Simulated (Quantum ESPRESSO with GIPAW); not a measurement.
# Be₃N₂: what parts the ¹⁵N shieldings of N(2) and N(1)

Be₃N₂ (space group P6₃/mmc, No. 194). GIPAW with PBEsol, as programmed for Quantum ESPRESSO, gave the shielding tensors, after the atoms had been relaxed in the given cell. The method adds up four parts: the currents of the core electrons, of the valence electrons as smooth waves, and two corrections for what these waves miss close to the nucleus, one diamagnetic and one paramagnetic.

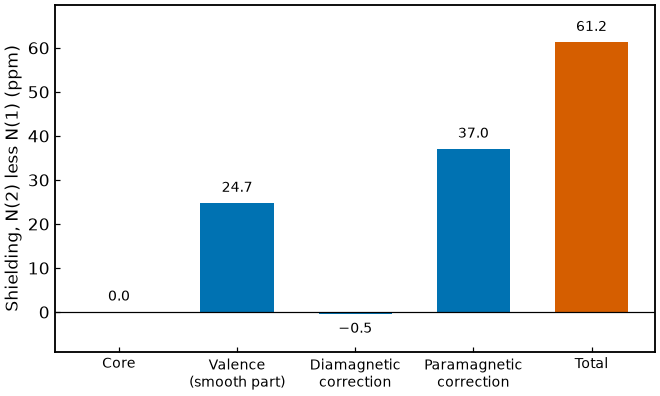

| site | neighbours | core | valence | diamagnetic corr. | paramagnetic corr. | shielding (ppm) |
| --- | --- | --- | --- | --- | --- | --- |
| N(1) | five Be at 1.64 to 1.67 Å | 235.2 | 16.7 | 7.2 | −111.7 | 147.5 |
| N(2) | six Be at 1.81 Å | 235.2 | 41.4 | 6.8 | −74.7 | 208.8 |

N(2) is shielded by 61.2 ppm more than N(1). Most of this, 37.0 ppm, comes from the paramagnetic correction. The core, though it shields strongly, is taken from the free atom and drops out of the difference. Paramagnetic currents need empty states that the field can mix in, so they answer to bonding far more than diamagnetic ones do. The structure is taken as given: this run doesn't tell whether it is the form that the compound takes at room conditions.

Values given without a source come from calculations.

Measured cost of this study's runs, whether or not they are used above (PBEsol, Be3N2, 10 atoms, k-mesh 9×9×3, cutoff 55 Ry), all on 4 MPI ranks of Arm Neoverse V2, shared host:

| program | run | wall time |
| --- | --- | --- |
| Quantum ESPRESSO's pw.x | SCF | 31 s |
| Quantum ESPRESSO's gipaw.x | NMR shieldings | 2.3 min |

Each time is that of one step. Some steps read the files of earlier runs, which need not all be listed here.

[This study's Quantum ESPRESSO runs used a patched development version (8.0dev).]
